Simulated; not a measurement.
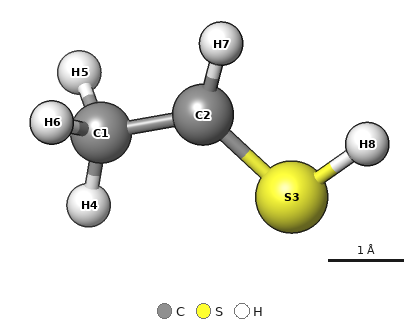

The structure as given in the input (ball-and-stick view, seen at a tilt; atoms are numbered from 1 in the order of the input).

# Single-point calculation, with input and output: C2H5S (charge +1)

The run: single-point calculation of C2H5S, charge +1. Method and program: RKS B3LYP-D4/def2-TZVPP.

The geometry comes from this level: PBE0-D4/def2-TZVP.

The input
```yaml
crystal:
  periodic: [false, false, false]
  atoms:
    - {symbol: C, position_ang: [-0.343798, 0.888140, -0.398308]}
    - {symbol: C, position_ang: [0.302448, -0.271009, 0.193846]}
    - {symbol: S, position_ang: [-0.454412, -1.710671, 0.358841]}
    - {symbol: H, position_ang: [-1.369289, 0.720002, -0.721862]}
    - {symbol: H, position_ang: [0.275446, 1.233454, -1.239673]}
    - {symbol: H, position_ang: [-0.297748, 1.714359, 0.326836]}
    - {symbol: H, position_ang: [1.330102, -0.178645, 0.541322]}
    - {symbol: H, position_ang: [0.557251, -2.395630, 0.938999]}
basis:
  gaussian: {orbitals: def2-TZVPP}
total_charge: 1
hamiltonian: {xc: {name: B3LYP}, dispersion: d4}
```

Run on 2 threads of Arm Neoverse V2, 95 GiB of memory available, shared host.

Command:
```bash
dft run in.yaml --threads 2 --pin off --events-out ev --progress --plain --max-ram 4352MiB
```

The program's output
```
Functional definition: B3LYP
  name "B3LYP"
  cite "Stephens, Devlin, Chabalowski & Frisch, J. Phys. Chem. 98, 11623 (1994) doi:10.1021/j100096a001"
  cite "Becke, Phys. Rev. A 38, 3098 (1988) doi:10.1103/PhysRevA.38.3098"
  cite "Lee, Yang & Parr, Phys. Rev. B 37, 785 (1988) doi:10.1103/PhysRevB.37.785"
  cite "Vosko, Wilk & Nusair, Can. J. Phys. 58, 1200 (1980) doi:10.1139/p80-159"
  parameter a0 = 0.2
  parameter ax = 0.72
  parameter ac = 0.81
  exchange = (1 - a0 - ax)*slater_x + ax*b88_x + a0*exact_x
  correlation = (1 - ac)*vwn_rpa_c + ac*lyp_c
951 factors; their error is unknown
mean field evaluation 1: about -12966.1553 eV, gradient 8.8e1 eV
mean field evaluation 2: about -12885.9810 eV, gradient 1.7e2 eV
mean field evaluation 4: about -12983.9886 eV, gradient 1.5e1 eV
mean field evaluation 8: about -12984.5270 eV, gradient 2.6e-1 eV
mean field evaluation 16: about -12984.5235 eV, gradient 2.1e-4 eV
mean field -12984.52345081 eV, -477.1724355910 hartree, gradient 6.2e-5 eV, S^2 0.000000; 0 other end points of the search recorded, 0 dependent functions left out
reference -12984.52367582 eV, -477.1724438601 hartree; 16, 16 occupied and 158, 158 virtual orbitals, 951 factors
Total energy: -12984.69038610 eV, -477.1785703499 hartree
```

Summary

| quantity | value |
| --- | --- |
| outcome | converged |
| total energy | −12984.6904 eV |
| mean-field energy | −12984.5237 eV |
| dispersion energy | −0.1667 eV |
| SCF solution under orbital rotations | stable |
| wall time | 1.9 s (CPU time 3.5 s) |
| peak memory | 0.37 GiB |
